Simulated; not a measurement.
## Single-point calculation, with input and output: Si$_{2}$H$_{3}$SO (charge +1)

The run: single-point calculation of Si$_{2}$H$_{3}$SO, charge +1. Method and program: RKS PBE0-D4/def2-TZVPP.

The geometry comes from this level: PBE0-D4/def2-TZVP.

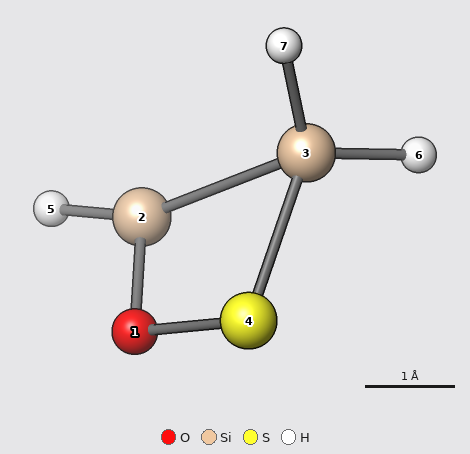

Fig. 1: The structure as given in the input (ball-and-stick view, seen at a tilt; atoms are numbered from 1 in the order of the input). Bond lengths as drawn: H–Si 1.48 Å, O–S 1.73 Å, O–Si 1.61 Å, Si–Si 2.35 Å and S–Si 2.18 Å.

The input:
```yaml
crystal:
  periodic: [false, false, false]
  atoms:
    - {symbol: O, position_ang: [-1.620953, -0.510362, -0.518198]}
    - {symbol: Si, position_ang: [-0.706734, 0.799049, -0.686656]}
    - {symbol: Si, position_ang: [0.966414, -0.270420, 0.568262]}
    - {symbol: S, position_ang: [-0.715003, -1.656254, 0.417215]}
    - {symbol: H, position_ang: [-1.298499, 1.913830, -1.463029]}
    - {symbol: H, position_ang: [2.173355, -0.612834, -0.211917]}
    - {symbol: H, position_ang: [1.201420, 0.336992, 1.894324]}
basis:
  gaussian: {orbitals: def2-TZVPP}
total_charge: 1
hamiltonian: {xc: pbe0, dispersion: d4}
output: {orbitals: {seedname: orbitals}}
```

Launch command:
```bash
dft run in.yaml --threads 2 --pin off --events-out ev --progress --plain --max-ram 4352MiB
```

Log:
```
Functional definition: PBE0
  name "PBE0"
  cite "Adamo & Barone, J. Chem. Phys. 110, 6158 (1999) doi:10.1063/1.478522"
  cite "Perdew, Burke & Ernzerhof, Phys. Rev. Lett. 77, 3865 (1996) doi:10.1103/PhysRevLett.77.3865"
  parent pbe
  parameter a = 0.25
  parameter kappa = 0.804
  parameter beta = 0.06672455060314922
  exchange = (1 - a)*pbe_x(kappa = kappa, mu = beta*pi^2/3) + a*exact_x
  correlation = pbe_c(beta = beta)
1225 factors; their error is unknown
mean field evaluation 1: about -28655.8411 eV, gradient 8.0e1 eV
mean field evaluation 2: about -28537.5980 eV, gradient 2.1e2 eV
mean field evaluation 4: about -28666.9442 eV, gradient 1.2e1 eV
mean field evaluation 8: about -28667.3104 eV, gradient 1.0e-1 eV
mean field evaluation 16: about -28667.3547 eV, gradient 8.2e-5 eV
mean field -28667.35474730 eV, -1053.5058555323 hartree, gradient 8.4e-5 eV, S^2 0.000000; 0 other end points of the search recorded, 0 dependent functions left out
reference -28667.35477937 eV, -1053.5058567110 hartree; 27, 27 occupied and 172, 172 virtual orbitals, 1225 factors
Total energy: -28667.51724858 eV, -1053.5118273443 hartree
```

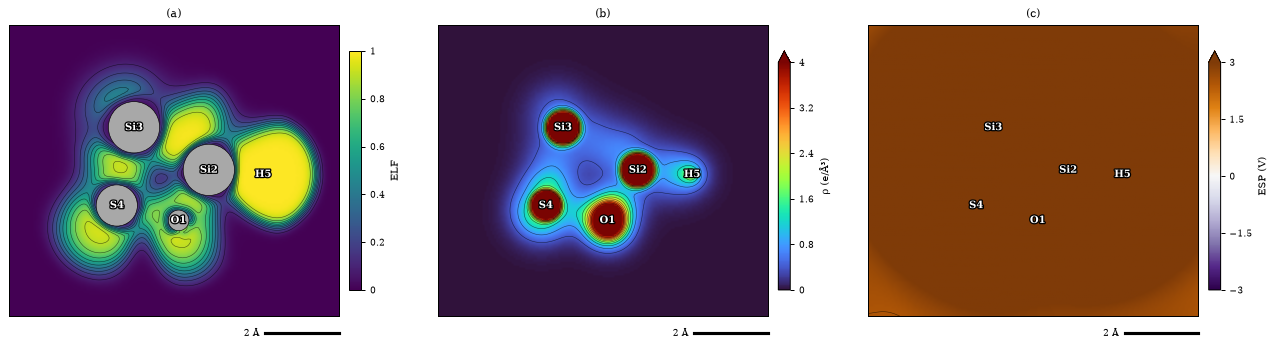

Fig. 2: (a) ELF; (b) electron density; (c) electrostatic potential on the plane of atoms O1, S4 and Si3. Grey discs, where drawn, cover atomic cores. The potential has no marked negative region in this plane.

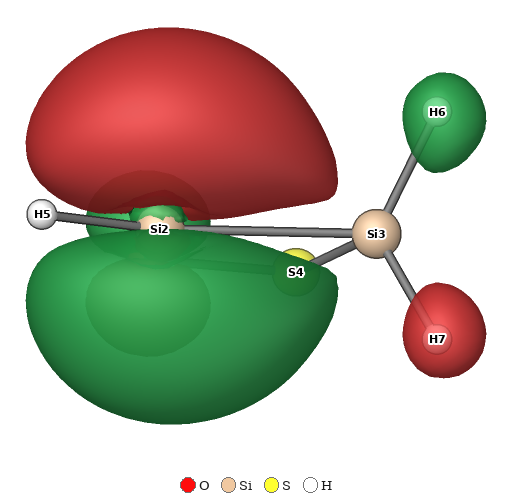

Fig. 3: One frontier orbital at ±0.1 Å⁻³ᐟ² (green and red are the two phases), seen from the side. The LUMO, at −8.54 eV. It lies mainly on Si2 (70 %), O1 (10 %) and Si3 (10 %).

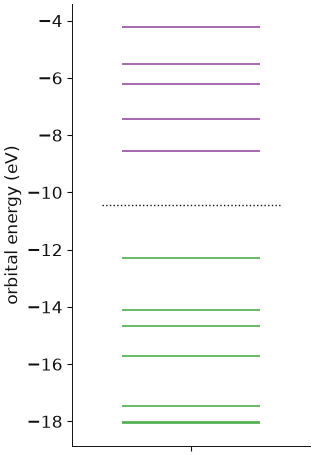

Fig. 4: Orbital energies near the frontier; the dotted line parts filled from empty levels, and levels within 0.02 eV of each other stand side by side. Highest filled −12.30 eV, lowest empty −8.54 eV, 3.76 eV apart.

Key numbers:

| quantity | value |
| --- | --- |
| outcome | converged |
| total energy | −28667.5172 eV |
| mean-field energy | −28667.3548 eV |
| dispersion energy | −0.1625 eV |
| SCF solution under orbital rotations | stable |
| HOMO | −12.30 eV |
| LUMO | −8.54 eV |
| hardware | 2 threads of Arm Neoverse V2, 23 GiB of memory available, shared host |
| wall time | 2.9 s (CPU time 5.6 s) |
| peak memory | 0.44 GiB |
